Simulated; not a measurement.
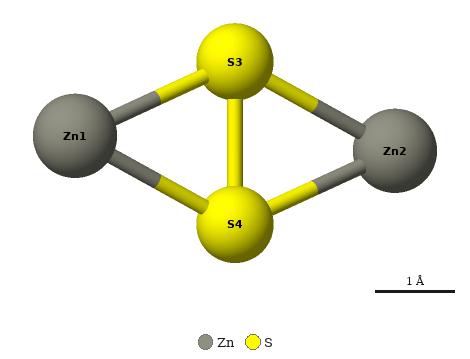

Figure 1. The structure as given in the input (ball-and-stick view, seen at a tilt; atoms are numbered from 1 in the order of the input). Sticks mark near contacts. Bond lengths as drawn: S–S 2.08 Å and S–Zn 2.52 Å.

## Zn₂S₂ (charge +1): single-point calculation

The run: single-point calculation of Zn₂S₂, charge +1, multiplicity 10. Method and program: UKS PBE-QIDH/STO-3G.

Some settings of this run were made unusual or wrong on purpose. The geometry comes from this level: r2SCAN-D4/def2-SVP.

Input
```yaml
crystal:
  periodic: [false, false, false]
  atoms:
    - {symbol: Zn, position_ang: [-0.907997, 0.872939, 1.921614]}
    - {symbol: Zn, position_ang: [0.910102, -0.871594, -1.922216]}
    - {symbol: S, position_ang: [-0.672722, -0.794015, 0.042940]}
    - {symbol: S, position_ang: [0.670617, 0.792670, -0.042327]}
basis:
  gaussian: {orbitals: STO-3G}
total_charge: 1
magnetization: {spin_polarized: true, initial_magnetization: 9}
hamiltonian: {xc: {name: PBE-QIDH}}
scf: {omitted_lower_state_checks: [starts]}
```

Run on 4 threads of Arm Neoverse V1, 23 GiB of memory available, shared host.

Run as:
```bash
dft run in.yaml --threads 4 --pin off --events-out ev --progress --plain --max-ram 4787MiB
```

The program's output
```
Functional definition: PBE-QIDH
  name "PBE-QIDH"
  cite "Brémond, Sancho-García, Pérez-Jiménez & Adamo, J. Chem. Phys. 141, 031101 (2014) doi:10.1063/1.4890314"
  cite "Perdew, Burke & Ernzerhof, Phys. Rev. Lett. 77, 3865 (1996) doi:10.1103/PhysRevLett.77.3865"
  parameter a = 3^(-1/3)
  parameter c = 1/3
  exchange = (1 - a)*pbe_x + a*exact_x
  correlation = (1 - c)*pbe_c + c*(mp2_os + mp2_ss)
these checks for a lower state are left out or cut short: starts
509 factors; integrals over basis functions are off by at most 1.8e-4 eV
mean field evaluation 1: about -116467.8285 eV, gradient 1.0e2 eV
mean field evaluation 2: about -116468.1869 eV, gradient 1.0e2 eV
mean field evaluation 4: about -116906.3653 eV, gradient 8.4e1 eV
mean field evaluation 8: about -116968.5533 eV, gradient 9.6e1 eV
mean field evaluation 16: about -117095.3926 eV, gradient 5.3e0 eV
mean field evaluation 32: about -117098.0872 eV, gradient 1.4e-2 eV
mean field evaluation 64: about -117098.0881 eV, gradient 1.7e-4 eV
mean field -117098.08811480 eV, -4303.2753662839 hartree, gradient 2.0e-10 eV, S^2 24.782507; 0 other end points of the search recorded, 0 dependent functions left out
20 core orbitals not correlated: weight in the atoms' cores, before any rotation towards them, 1.000 or more for the frozen orbitals, at most 0.000 for the correlated occupied ones
reference -117098.08812248 eV, -4303.2753665661 hartree; 30, 21 occupied and 4, 13 virtual orbitals, 509 factors
second order -4.21300124 eV of doubles, -0.00000000 eV of singles
Total energy: -117099.49245622 eV, -4303.3269748794 hartree
Checks for a lower state left out: starts
```

Outcome

| quantity | value |
| --- | --- |
| outcome | converged |
| total energy | −117099.4925 eV |
| mean-field energy | −117098.0881 eV |
| ⟨S²⟩ | 24.783 |
| SCF solution under orbital rotations | stable |
| wall time | 35 s (CPU time 2.2 min) |
| peak memory | 0.39 GiB |

What went wrong

This input holds a deliberate fault: spin. The program still converged, but the numbers can't be taken as results for the intended system.
